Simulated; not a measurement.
# The substitutional impurity I_P in BP (F-43m) at charge +2, part 2 of 2

One charge state (+2) of a substitutional impurity in BP (F-43m), run in a cell of 54 host atoms with 1 P taken out and 1 I put in.

Plane-wave PAW DFT, r2SCAN; relaxation and single points of a defect supercell at fixed charge in a uniform background.

So far: Starting point; Relaxation, r2SCAN.

**3. Levels and charges at this geometry**

Level of this step: plane-wave PAW DFT, r2SCAN; single point of a charged defect supercell on the structure relaxed with r2SCAN; PAW set soft_1.

This run also reports how far each state near the gap is spread.

qp2.point/input.yaml reads:

```yaml
crystal:
  checkpoint: "../qp2.relax.run"
  host: checkpoint
total_charge: 2
basis:
  ecutwfc: 500
  xc_grid: 2
hamiltonian:
  xc: r2scan
  pseudopotentials: { kind: paw, paw: { folder: soft_1 } }
kpoints:
  mp_grid: { grid: [2, 2, 2], shift: [0.5, 0.5, 0.5] }
scf:
  occupations: { method: fixed }
  max_iter: 100
output:
  forces: true
  eigenvalues: true
  charged_corrections:
    epsilon: 9.31
    static_epsilon: 9.42
    defect_position: [0.25, 0.583333, 0.583333]
  eigenstates: { localisation: true }
  populations: true
  band_densities: [{ bands: [v1, v1] }, { bands: [c1, c1] }]
  write_density: true
  write_potential: true
  volumetric_format: npy
checkpoint:
  read: "../qp2.relax.run"
  write: "../qp2.point.run"
  compress: false
  write_wavefunctions: false
  write_every: 100000
```

Run with:

```
$ dft run input.yaml --threads 4 --pin off --max-ram 7536MiB --backend cpu --events-out ev --progress --plain --runs-dir out
```

Numbers of over 12 decimals in the logs are rounded to 6 here.

The log of the run:

```text
[...]
crystal.checkpoint: the structure is that of <dir>, a `relax` run, at its step 5: its result, under r2scan at a charge of 2 e; 54 atoms read, 0 with a starting moment; crystal.structure_sha256 for this input is
[...]
Crystal: 54 atoms, lattice volume = 630.129 Å³
Basis set: ecut = 500 eV, 16049 PW (Γ), exchange–correlation on 144×144×144 points (8 copies of the dense FFT grid, shifted against one another)
Bands: 167, of which v1, the nominal top of the filled ones, is band 113 counted from 1 (112 counted from 0)
Symmetry: 1 space group operations
[...]
k-points: 4 of 8 (time reversal used)
[...]
SCF iter   1: F=—  HF=-31534.344089 eV  |F-HF|=—  |Δ(HF+E_count)|=         —  Δρ=1.03e-6  dr2=6.76e-9  dr2_τ=1.01e-10  ethr=9.47e-12  ⟨swp⟩=3.0  Hψ=1572  notcnv=0
[...]
SCF iter   2: F=-31534.344089 eV  HF=-31534.344089 eV  |F-HF|=1.04e-9  |Δ(HF+E_count)|=   1.75e-9  Δρ=6.63e-7  dr2=2.82e-9  dr2_τ=4.09e-11  ethr=2.99e-12  ⟨swp⟩=8.0  Hψ=3120  notcnv=0
SCF 1 converged in 2 iterations: F = -31534.344089 eV  dr2 = 2.82e-9
[...]
SCF converged after 2 iterations
Free energy (F): -31534.344089 eV
[...]
Internal energy: -31534.344089 eV  (E = F + TS)
E sigma→0 (E₀):  -31534.344089 eV
Fermi energy:    9.349384 eV
[...]
--- Forces (eV/Å), atoms counted from 1 ---
  atom   1  B      0.00124368    -0.00118791    -0.00059975
  atom   2  P     -0.00039414    -0.00014025     0.00071523
  [... 1 atom left out ...]
  atom   4  P     -0.00190526     0.00245810    -0.00137614
  [... 3 atoms left out ...]
  atom   8  P     -0.00027731    -0.00135179     0.00227003
  [... 1 atom left out ...]
  atom  10  I      0.00178580     0.00012595     0.00375111
  [... 6 atoms left out ...]
  atom  17  B     -0.00024607     0.00090949     0.00171746
  [... 11 atoms left out ...]
  atom  29  B      0.00238759    -0.00164858     0.00099632
  [... 3 atoms left out ...]
  atom  33  B     -0.00080166     0.00125827    -0.00105421
  [... 1 atom left out ...]
  atom  35  B      0.00056295     0.00155114    -0.00012859
  [... 10 atoms left out ...]
  atom  46  P      0.00121123    -0.00093152    -0.00306577
  [... 1 atom left out ...]
  atom  48  P     -0.00000158    -0.00040035    -0.00325993
  [... 3 atoms left out ...]
  atom  52  P      0.00103915    -0.00186181    -0.00338893
  [... 2 atoms left out ...]
  max |Σ_I F_I| component: 1.91e-3 eV/Å
--- Charged-cell corrections in eV (Makov–Payne, q = +2.000 e, ε = 9.310 of the electrons, 9.420 with the ions) ---
[...]
E_corr1          = +1.042146  (monopole, q²α_M/2εL)
  F Makov-Payne    = n/a  (the rows are of the electrons' constant alone; dft place-levels tells what screens the charge)
[...]
--- Band table (eV) ---
[...]
[... further k-points left out ...]
--- Löwdin populations: 54 sites ---
  site symbol       q [e]
     0      B      3.6171
     1      P      4.2713
  [... 1 atom left out ...]
     3      P      4.2727
  [... 3 atoms left out ...]
     7      P      4.2727
  [... 1 atom left out ...]
     9      I     15.5840
  [... 6 atoms left out ...]
    16      B      3.5895
  [... 11 atoms left out ...]
    28      B      3.5894
  [... 3 atoms left out ...]
    32      B      3.5895
  [... 1 atom left out ...]
    34      B      3.5888
  [... 10 atoms left out ...]
    45      P      4.2727
  [... 1 atom left out ...]
    47      P      4.2738
  [... 3 atoms left out ...]
    51      P      4.2737
  [... 2 atoms left out ...]
  spilling = 0.007862 (of n_electrons = 226.000000)
--- Band densities, each state counted as filled ---
  window                                       electrons  max residual (eV)  cut levels
  bands: [v1, v1]                               2.000000             1.7e-9           1
  bands: [c1, c1]                               2.000000             1.9e-5           0
```

The job ended after 32 s (4 threads of Arm Neoverse V1, shared host; peak memory 2.7 GiB; 2.1 min of CPU time).

States next to the filling edge at the first k-point, on the run's own zero (eigenstates.tsv). The participation number counts the atoms that a state is spread over, of 54; bands count from 0.

```csv
spin,band,energy (eV),occupation,participation,largest share on,share
both,107,8.059,2.00,46.2,B13,0.03
both,108,8.400,2.00,52.6,B43,0.03
both,109,8.400,2.00,52.6,B1,0.03
both,110,8.579,2.00,50.4,B9,0.03
both,111,9.349,2.00,51.9,B9,0.03
both,112,9.349,2.00,51.9,B9,0.03
both,113,10.996,0.00,25.0,I10,0.09
both,114,11.212,0.00,30.7,I10,0.10
both,115,11.213,0.00,30.7,I10,0.10
both,116,11.431,0.00,30.2,B35,0.10
both,117,11.650,0.00,46.4,B33,0.04
```

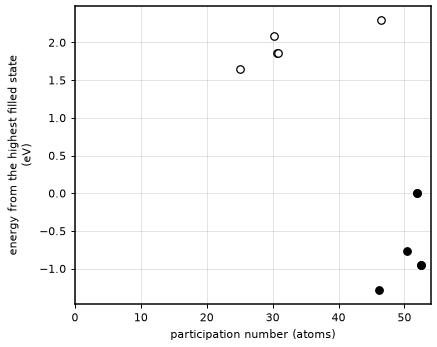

States next to the filling edge at the first k-point: energy against spread. Filled marks are occupied, open marks empty.

Under r2SCAN at the first k-point of a 2×2×2 shifted mesh, the highest filled state is spread over 52 of 54 atoms, and the lowest empty one, 1.65 eV above it, is spread over 25 of 54 atoms.

Löwdin populations of the atoms near the centre, and their excess over far atoms of the same element, which can also hold differences between inequivalent host sites (the log counts sites from 0):

```csv
atom,distance from the centre (Å),electrons,excess
I10,0.01,15.584,-
B17,2.22,3.590,-0.027
B33,2.22,3.589,-0.027
B29,2.22,3.589,-0.027
B35,2.23,3.589,-0.027
P46,3.25,4.273,0.003
P8,3.25,4.273,0.003
P4,3.25,4.273,0.003
```

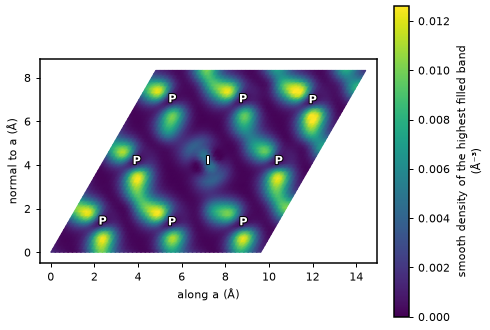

Smooth density of the highest filled band in the ac plane at fractional y = 0.583, through the centre, with atoms of P and I within 0.45 Å of it.

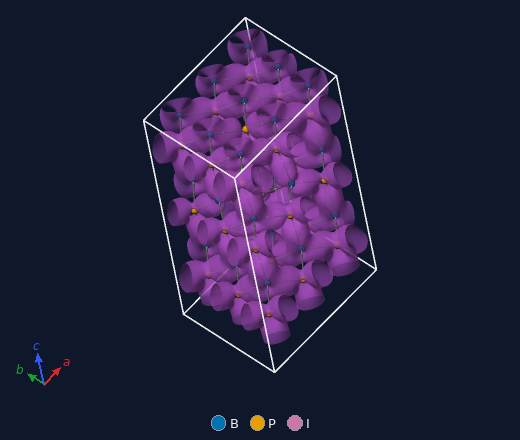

Surface of smooth density of the highest filled band = 0.0047 Å⁻³, which holds about 70 % of the integral of its size.

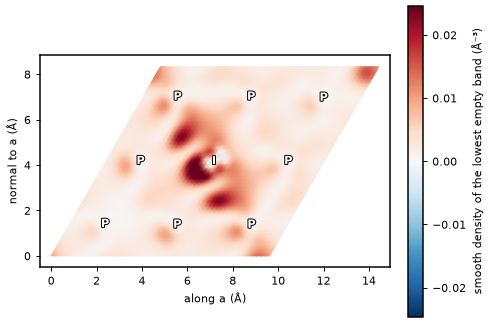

Smooth density of the lowest empty band in the ac plane at fractional y = 0.583, through the centre, with atoms of P and I within 0.45 Å of it.

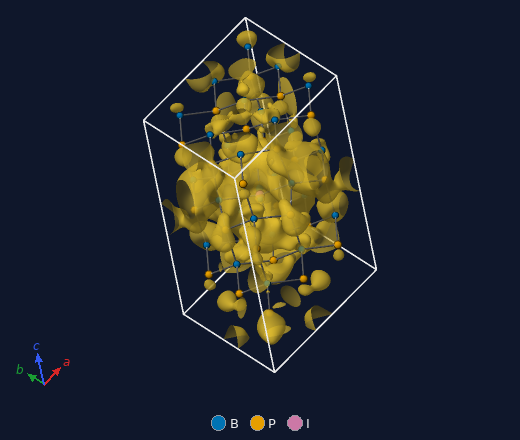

Surfaces of smooth density of the lowest empty band = ±0.0042 Å⁻³, which hold about 50 % of the integral of its size. The two colours are the two signs.

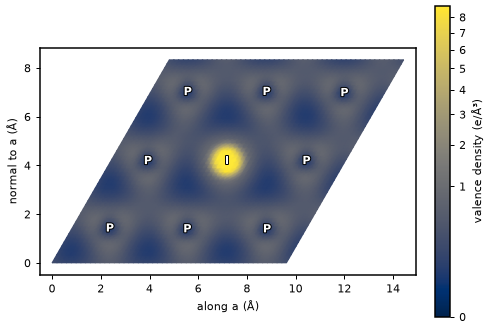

Valence density in the ac plane at fractional y = 0.583, through the centre, with atoms of P and I within 0.45 Å of it. It is the smooth field of the valence electrons, not physical close to the nuclei. The colour scale is stretched toward low values.

From the caveats of place-levels on the r2SCAN run of this state at a 2×2×2 shifted mesh, each cut to its opening words:

- charge +2: it parts from the run at its places by a charge that spreads by about 2.3 Å along one vector (1.4 Å or more is wide), by its potential at epsilon 9.31, taken [...]
- charge +2: its alignment with the host at atomic sites is doubtful: the mean over the far sites moves by -0.0607 eV from their farther parts to their nearer, more than [...]

**4. Results**

| Property | Result |
| --- | --- |
| charge | +2 |
| total moment | none, the run has no spin polarisation |
| energy gained in the first finished relaxation of this state as set up | 4.07 eV, from the randomly displaced start |
| largest displacement from the ideal sites | 0.27 Å |
| neighbours of I10 | B 2.22, B 2.22, B 2.22, B 2.23, P 3.25, P 3.25, P 3.25, P 3.25, P 3.25, P 3.25, P 3.25, P 3.25, P 3.25, P 3.26 Å |
| move of I10 off its site | 0.00 Å |
| highest filled state at the first k-point | spread over 52 of 54 atoms |
| lowest empty state at the first k-point | 1.65 eV above it, spread over 25 of 54 atoms |

What this shows: At charge +2 the cell relaxes by 4.07 eV from its start (a figure that depends in part on that start) in its first finished relaxation; after the last one (r2SCAN) atoms stand up to 0.27 Å from the ideal sites; at the first k-point the highest filled state is spread over 52 of 54 atoms and the lowest empty one lies 1.65 eV above it. place-levels (r2SCAN) holds charge +2 at 0 μB, and puts (+2/+1) at 0.70 eV above the valence top, with a gap of 1.41 eV. The energy fell by 4.074 eV from the randomly displaced start; against the sites as typed, B35 ends farthest off, by 0.27 Å, once the mean shift is taken out. Against a neutral run at the same places, place-levels reads the difference in charge as wide (2.25 Å where it is widest against the cell, wide from 1.36 Å); the carrier so read can be that of either run. Limits: r2SCAN makes the gap too small and tends to spread out bound carriers; spin–orbit coupling, which can matter with heavy atoms, is left out.

[Logs are printed without paths, hosts, clocks, repeated set-up lines and the standing remarks that a program may print on its own settings, such as how far it seeks lower states.]

[Hosts, paths, dates, database ids (printed as entryN), source tags and the programs' standing remarks are cut or masked in the printed files.]

[A defect's name tells the site on which it was built; relaxed atoms can leave that site.]

[For some hosts the program warned that the k-mesh of the response run may be too coarse for force constants and the static dielectric constant; such warnings are not shown here.]
